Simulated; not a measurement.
## PbSe (Fm-3m): least direct gap against volume

The cell of PbSe (Fm-3m) is scaled evenly and the response computed anew at each volume, on one mesh.

It takes space group Fm-3m (No. 225, cubic). The conventional cell has a = 6.121 Å, b = 6.121 Å, c = 6.121 Å, α = 90.00°, β = 90.00°, γ = 90.00°. Pb on site a has 6 Se at 3.06 Å as nearest neighbours. Around Se on site b lie 6 Pb at 3.06 Å.

Method: PBE, independent particles, k-mesh 6×6×6 with interpolation inside its cells, Gaussian parameter 0.1 eV.

Launch of the response step: `dft run input.yaml --threads 4 --pin off --max-ram 8192MiB --backend cpu --events-out ev --progress --plain --runs-dir out`. The series took 49 s in all, on 4 threads of Intel(R) Xeon(R) Platinum 8259CL CPU @ 2.50GHz (Skylake/Cascade Lake), on a shared host.

| V/V₀ | V (Å³, primitive cell) | least direct gap (eV) |
| --- | --- | --- |
| 0.94 | 53.90 | 0.061 |
| 0.96 | 55.05 | 0.142 |
| 0.98 | 56.19 | 0.217 |
| 1.00 | 57.34 | 0.287 |
| 1.02 | 58.49 | 0.352 |
| 1.04 | 59.64 | 0.411 |
| 1.06 | 60.78 | ? |

For small changes the quantity should be close to linear in ln V.

Working, on the rows shown:

| x = ln(V/V₀) | y = least direct gap |
| --- | --- |
| -0.0618754 | 0.061 |
| -0.040822 | 0.142 |
| -0.0202027 | 0.217 |
| 0 | 0.287 |
| 0.0198026 | 0.352 |
| 0.0392207 | 0.411 |

Means: x̄ = -0.010646, ȳ = 0.245. Σ(x − x̄)(y − ȳ) = 0.02478, Σ(x − x̄)² = 0.007154. Slope = 0.02478 / 0.007154 = 3.465; intercept = ȳ − slope · x̄ = 0.28189. The line misses the rows shown by at most 0.0068 eV.

Problem. What does the fit predict for the withheld row, and how well does it do?

Solution. At x = 0.058269 the line gives y = 0.48377 eV. The run gave 0.466 eV, so the extrapolation is off by 0.018 eV, 4 % of the range in the table.

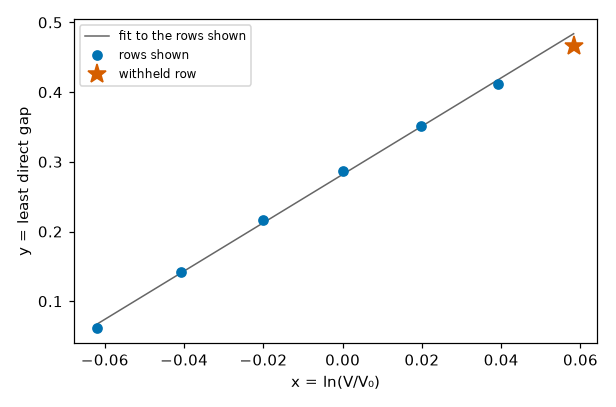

Between the rows on either side of x = 0 the slope is (0.352 − 0.217) / (0.019803 − (-0.020203)) = 3.375. That is a volume deformation potential of 3.4 eV: the least direct gap on this mesh narrows by 34 meV for each per cent of compression. Spin-orbit coupling is left out.
